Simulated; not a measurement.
## Single-point calculation of KSbO3 (charge −0.5)

KSbO3 (10 atoms in the cell, total charge −0.5), computed with DFT LDA, scalar-relativistic, plane waves, PAW, no spin polarisation.

The structure derives from an entry of the Crystallography Open Database.

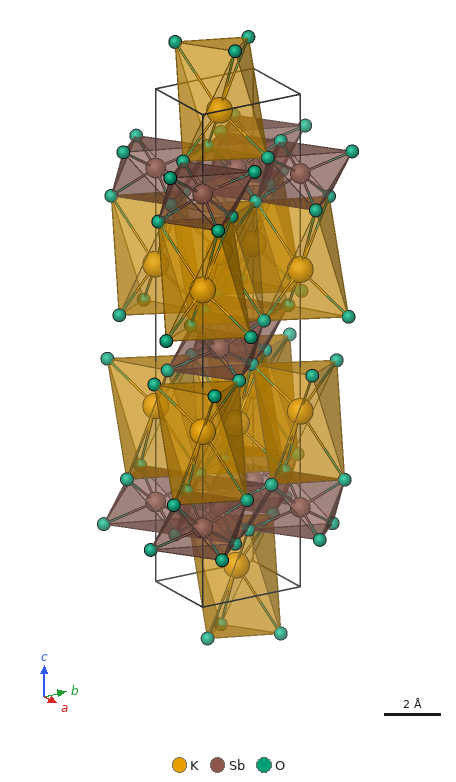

Fig. 1: The input geometry (polyhedral view of the cell 3 times as large as that of the calculation, set on its symmetry axes, seen slightly off an axis; polyhedra are completed across the faces of the cell). An atom can appear more than once, as a periodic image.

### Input file
```yaml
crystal:
  lattice:
    - [-2.6804938296, 4.6427515022, 0.0]
    - [-5.3609876592, 0.0, 0.0]
    - [-2.6804938296, 1.5475838341, 6.0704639943]
  atoms:
    - { symbol: K, position: [0.356, 0.356, 0.932] }
    - { symbol: K, position: [0.644, 0.644, 0.068] }
    - { symbol: Sb, position: [0.161, 0.161, 0.517] }
    - { symbol: Sb, position: [0.839, 0.839, 0.483] }
    - { symbol: O, position: [0.52, 0.23, 0.34] }
    - { symbol: O, position: [0.23, 0.91, 0.34] }
    - { symbol: O, position: [0.91, 0.52, 0.34] }
    - { symbol: O, position: [0.48, 0.77, 0.66] }
    - { symbol: O, position: [0.77, 0.09, 0.66] }
    - { symbol: O, position: [0.09, 0.48, 0.66] }
total_charge: -0.5
basis:
  ecutwfc: 420
  fft_grid_basis: typed
kpoints:
  mp_grid: { grid: [6, 6, 6] }
hamiltonian:
  xc: lda
  pseudopotentials: { kind: paw }
scf:
  occupations: { method: gaussian, width: 0.05 }
output:
  forces: true
  stress: true
  eigenvalues: true
  bader: true
  write_density: true
  volumetric_format: npy
```

Launch command:
```bash
dft run input.yaml --threads 2 --pin off --max-ram 4096MiB --backend cpu --events-out ev --progress --plain --runs-dir out
```

### What the program printed
```
Engine: dft, aarch64-unknown-linux-gnu
Pseudopotentials: kind: paw
Pseudopotential: K, paw, valence charge 9, recommended cutoff 420 eV (normal), K.paw
Pseudopotential: Sb, paw, valence charge 15, recommended cutoff 420 eV (normal), Sb.paw
Pseudopotential: O, paw, valence charge 6, recommended cutoff 420 eV (normal), O.paw
Functional definition: SPW92
  exchange = slater_x
  correlation = pw_c
Crystal: 10 atoms, lattice volume = 151.092 Å³
Basis set: ecut = 420 eV, 2979 PW (Γ)
Bands: 53, of which v1, the nominal top of the filled ones, is band 42 counted from 1 (41 counted from 0)
Symmetry: 6 space group operations
Space group: R-3 (ITA 148), of the structure as read, at distance tolerance 5.3e-5 Å
k-points: 40 of 216
Non-local potential: K, projectors of the file, l = 0: 3, l = 1: 2, l = 2: 2
Non-local potential: Sb, projectors of the file, l = 0: 2, l = 1: 2, l = 2: 2, l = 3: 2
Non-local potential: O, projectors of the file, l = 0: 2, l = 1: 2, l = 2: 1
PAW form: soft (Blöchl's): semilocal exchange-correlation on the pseudo side does not see the compensation charge
PAW frozen core: K, regenerated for the run's functional, and the local potential with it (the file was generated under x = pbe(κ = 0.804, μ = 0.2195149727645171), c = pbe(β = 0.06672455060314922))
PAW frozen core: Sb, regenerated for the run's functional, and the local potential with it (the file was generated under x = pbe(κ = 0.804, μ = 0.2195149727645171), c = pbe(β = 0.06672455060314922))
PAW frozen core: O, regenerated for the run's functional, and the local potential with it (the file was generated under x = pbe(κ = 0.804, μ = 0.2195149727645171), c = pbe(β = 0.06672455060314922))
PAW one-centre angular grid: K, 110 points (default); XC on 64 Gauss nodes
PAW one-centre angular grid: Sb, 590 points (default); XC on 64 Gauss nodes
PAW one-centre angular grid: O, 110 points (default); XC on 64 Gauss nodes
Initial density: superposition of atomic densities (neutral atoms scaled as one to the charged cell's electrons: chi_scale 0, normalization atom), corrected by the library's trained network
Initial wavefunctions: pseudopotential atomic-orbital guess
Functional: x = slater, c = lda
SCF iter   1: F=—  HF=-18991.083797 eV  |F-HF|=—  |Δ(HF+E_count)|=         —  Δρ=2.68e-2  dr2=9.10e-1  ethr=1.77e-3  ⟨swp⟩=7.3  Hψ=9693  notcnv=0  defer=29
preconditioner: auto → LDOS  [insulator: Δε(μ)=0.060 eV  Ē_g=13.961 eV  σ=0.050 eV  W_gap=0.61  n_scr=34 (ndim 8)  ℏωp=23.5 eV  f_vac=0.131  D(μ)=1.02/eV (n_scr^D=2)  ε∞_Penn≈3.8  β→1.0]
SCF iter   2: F=—  HF=-18990.941538 eV  |F-HF|=—  |Δ(HF+E_count)|=   1.42e-1  Δρ=2.19e-2  dr2=4.83e-1  ethr=1.08e-3  ⟨swp⟩=3.0  Hψ=4609  notcnv=0  defer=173
SCF iter   3: F=—  HF=-18990.772164 eV  |F-HF|=—  |Δ(HF+E_count)|=   1.69e-1  Δρ=2.54e-3  dr2=8.91e-3  ethr=5.72e-4  ⟨swp⟩=3.0  Hψ=3842  notcnv=0  defer=173
SCF iter   4: F=—  HF=-18990.770419 eV  |F-HF|=—  |Δ(HF+E_count)|=   1.75e-3  Δρ=6.17e-4  dr2=7.09e-4  ethr=1.05e-5  ⟨swp⟩=2.0  Hψ=3091  notcnv=0  defer=93
automatic band count: iteration 4 solves 51 bands in place of 53: the levels show a gap, and the empty bands left out lie too high to hold charge; the band table lists the bands solved (type scf.n_extra_bands for more)
SCF iter   5: F=—  HF=-18990.770232 eV  |F-HF|=—  |Δ(HF+E_count)|=   1.87e-4  Δρ=1.65e-4  dr2=4.63e-5  ethr=8.39e-7  ⟨swp⟩=2.0  Hψ=3637  notcnv=0  defer=93
SCF iter   6: F=—  HF=-18990.770242 eV  |F-HF|=—  |Δ(HF+E_count)|=   1.09e-5  Δρ=5.63e-5  dr2=6.78e-6  ethr=5.48e-8  ⟨swp⟩=2.0  Hψ=3654  notcnv=0  defer=93
SCF iter   7: F=-18990.770243 eV  HF=-18990.770243 eV  |F-HF|=1.98e-8  |Δ(HF+E_count)|=   9.60e-7  Δρ=9.01e-6  dr2=9.76e-8  ethr=1.18e-10  ⟨swp⟩=10.1  Hψ=11693  notcnv=0
SCF 1 converged in 7 iterations: F = -18990.770243 eV  dr2 = 9.76e-8
  greatest PAW one-centre occupation: 0.999 electrons in one spin orbital (limit 2), on the Sb atom at site 3 (counted from 0), in its partial waves of l = 2
SCF converged after 7 iterations
Free energy (F): -18990.770243 eV
Harris-Foulkes:  -18990.770243 eV  (|F-HF|=1.98e-8)
Internal energy: -18990.768902 eV  (E = F + TS)
E sigma→0 (E₀):  -18990.769573 eV
Entropy (-TS):   -0.001341 eV (-0.134 meV/atom)
Fermi energy:    9.002067 eV
--- Per-component energies (eV) ---
  E_band       = -589.511749
  E_kinetic    = 1989.268100
  E_local      = -7874.278656  (includes V_loc(G=0)·N_el)
  E_nonlocal   = 1080.951343
  E_hartree    = 3302.597478
  E_xc         = -983.930084
  E_vxc        = -1091.229298  (∫ρ·V_xc dr)
  E_paw        = -11237.611129  (= ΣΔE_a)
  E_vpaw       = -1299.431658  (= ΣTr[D̂ρ^β])
  E_aug_tail   = 0.014859  (compensation charges beyond the density's cutoff)
  E_ewald      = -5269.994989
  E_core_change = 2.214176  (= ΣΔE_core)
  E_smearing   = -0.001341  (= −TS)
  E_closure    = -0.000000  (closes the sum)
  E_deformation_potential = -7.559629  (in the stress; not in F)
  Σ components = -18990.770243   (vs F -18990.770243, Δ=0.00e0)
--- Forces (eV/Å), atoms counted from 1 ---
  atom   1  K      0.00000000     0.00000000     0.18500994
  atom   2  K     -0.00000000    -0.00000000    -0.18500994
  atom   3  Sb     0.00000000     0.00000000     1.08420502
  atom   4  Sb    -0.00000000    -0.00000000    -1.08420502
  atom   5  O      1.08527004     1.20634296    -1.17180356
  atom   6  O      0.50208863    -1.54304291    -1.17180356
  atom   7  O     -1.58735867     0.33669994    -1.17180356
  atom   8  O     -1.08527004    -1.20634296     1.17180356
  atom   9  O     -0.50208863     1.54304291     1.17180356
  atom  10  O      1.58735867    -0.33669994     1.17180356
  max |Σ_I F_I| component: 5.55e-16 eV/Å
--- Stress (GPa, compression-positive) ---
        0.535570      -0.000001       0.000000
        0.000001       0.535570       0.000000
        0.000000       0.000000       2.654667
  P = ⅓ Tr σ = 1.2419 GPa (12.419 kbar)
--- Band table (eV; the first three rows and the last of 40) ---
  k-point 0: bands = ["-22.0722", "-22.0722", "-22.0068", "-22.0068", "-21.9349", "-21.8514", "-21.8514", "-21.8449", "-21.8200", "-21.8200", "-21.6960", "-21.4829", "-12.7682", "-10.4520", "-10.4163", "-10.4163", "-9.6777", "-9.6777", "-5.7368", "-5.7368", "-5.2500", "-5.1232", "-5.0946", "-5.0946", "-3.0626", "0.2203", "1.4650", "1.4650", "1.6776", "2.1616", "2.1616", "3.7434", "4.4107", "4.6550", "4.6550", "4.9438", "4.9438", "5.0892", "5.4240", "5.4240", "5.7962", "5.7962", "7.9846", "10.2540", "11.7595", "12.9759", "13.3181", "13.3181", "14.4223", "14.4223", "14.6551"]
  k-point 1: bands = ["-22.0722", "-22.0722", "-22.0068", "-22.0068", "-21.9349", "-21.8514", "-21.8514", "-21.8452", "-21.8199", "-21.8199", "-21.6955", "-21.4830", "-12.7806", "-10.4248", "-10.4129", "-10.4129", "-9.6840", "-9.6840", "-5.7209", "-5.7209", "-5.2570", "-5.1602", "-5.1039", "-5.1039", "-3.0515", "0.2793", "1.4391", "1.4391", "1.6696", "2.1651", "2.1651", "3.7242", "4.4686", "4.6427", "4.6427", "4.9414", "4.9887", "4.9887", "5.4208", "5.4208", "5.7969", "5.7969", "8.1505", "10.2412", "11.5147", "13.1198", "13.3442", "13.3442", "14.3916", "14.3916", "14.7660"]
  k-point 2: bands = ["-22.0722", "-22.0722", "-22.0068", "-22.0068", "-21.9349", "-21.8514", "-21.8514", "-21.8458", "-21.8200", "-21.8200", "-21.6944", "-21.4831", "-12.8047", "-10.4061", "-10.4061", "-10.3706", "-9.6967", "-9.6967", "-5.6873", "-5.6873", "-5.2851", "-5.2194", "-5.1243", "-5.1243", "-3.0292", "0.3961", "1.3902", "1.3902", "1.6559", "2.1684", "2.1684", "3.7196", "4.5625", "4.6256", "4.6256", "4.6520", "5.0668", "5.0668", "5.4242", "5.4242", "5.7896", "5.7896", "8.4918", "10.2018", "11.0969", "13.3159", "13.4027", "13.4027", "14.3225", "14.3225", "15.0241"]
  k-point 39: bands = ["-22.1494", "-22.0448", "-22.0448", "-21.9311", "-21.9007", "-21.9007", "-21.8946", "-21.8190", "-21.8190", "-21.7702", "-21.5895", "-21.5877", "-11.8511", "-11.8455", "-10.9378", "-9.8816", "-9.8517", "-9.3399", "-5.8075", "-5.5064", "-5.4963", "-5.1402", "-5.0709", "-5.0055", "-1.3854", "-1.3600", "1.3133", "1.3450", "2.0182", "2.4928", "3.2571", "3.3027", "3.4688", "4.6986", "4.7437", "4.8623", "4.9138", "5.1297", "5.2424", "5.7118", "5.7699", "5.9754", "9.6216", "9.7257", "11.2069", "12.7115", "12.8849", "13.2486", "13.5436", "14.2757", "14.7838"]
--- Bader charges: 10 sites ---
  site symbol  charge [e]  shift [e]
     0      K      0.7945     0.0002
     1      K      0.7945     0.0002
     2     Sb      2.6239     0.0129
     3     Sb      2.6239     0.0129
     4      O     -1.2228     0.0042
     5      O     -1.2228     0.0042
     6      O     -1.2228     0.0042
     7      O     -1.2228     0.0042
     8      O     -1.2228     0.0042
     9      O     -1.2228     0.0042
  estimated error of the sums over rays = 3.6e-4 e
```

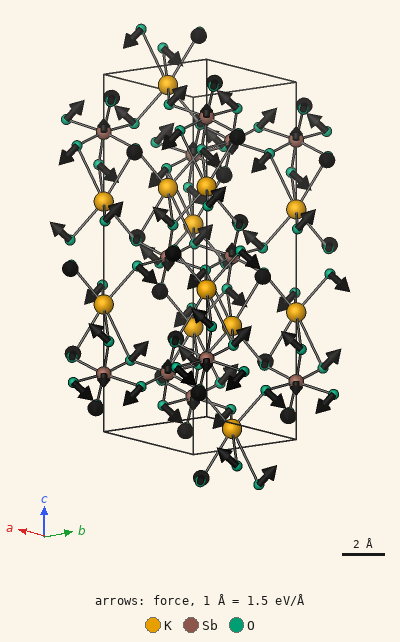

Fig. 2: Forces on the atoms as black arrows (ball-and-stick view of the cell 3 times as large as that of the calculation, set on its symmetry axes, seen at an oblique angle; bonded neighbours outside the cell are drawn too). The largest act on all 6 O atoms (2.00 eV/Å); Sb3, Sb4 (1.08 eV/Å). Atoms are counted from 1 in the order of the input and aren't labelled in the picture. The geometry is not a stationary point of this energy.

### Results in brief

- outcome: converged
- space group (tolerance 0.01 Å): R-3 (148)
- electrons treated: 84.500
- free energy: −18990.7702 eV
- Fermi energy: 9.002 eV
- gap on the k-point mesh: none (metallic)
- pressure: 1.24 GPa
- largest force (length of the vector): 2.002 eV/Å
- hardware: 2 threads of Arm Neoverse N1, 98 GiB of memory available, shared host
- wall time: 86 s (CPU time 2.8 min)
- peak memory: 0.54 GiB

The cell is charged and computed with a neutralising background, so its energy and pressure depend on the cell and aren't those of a real crystal.
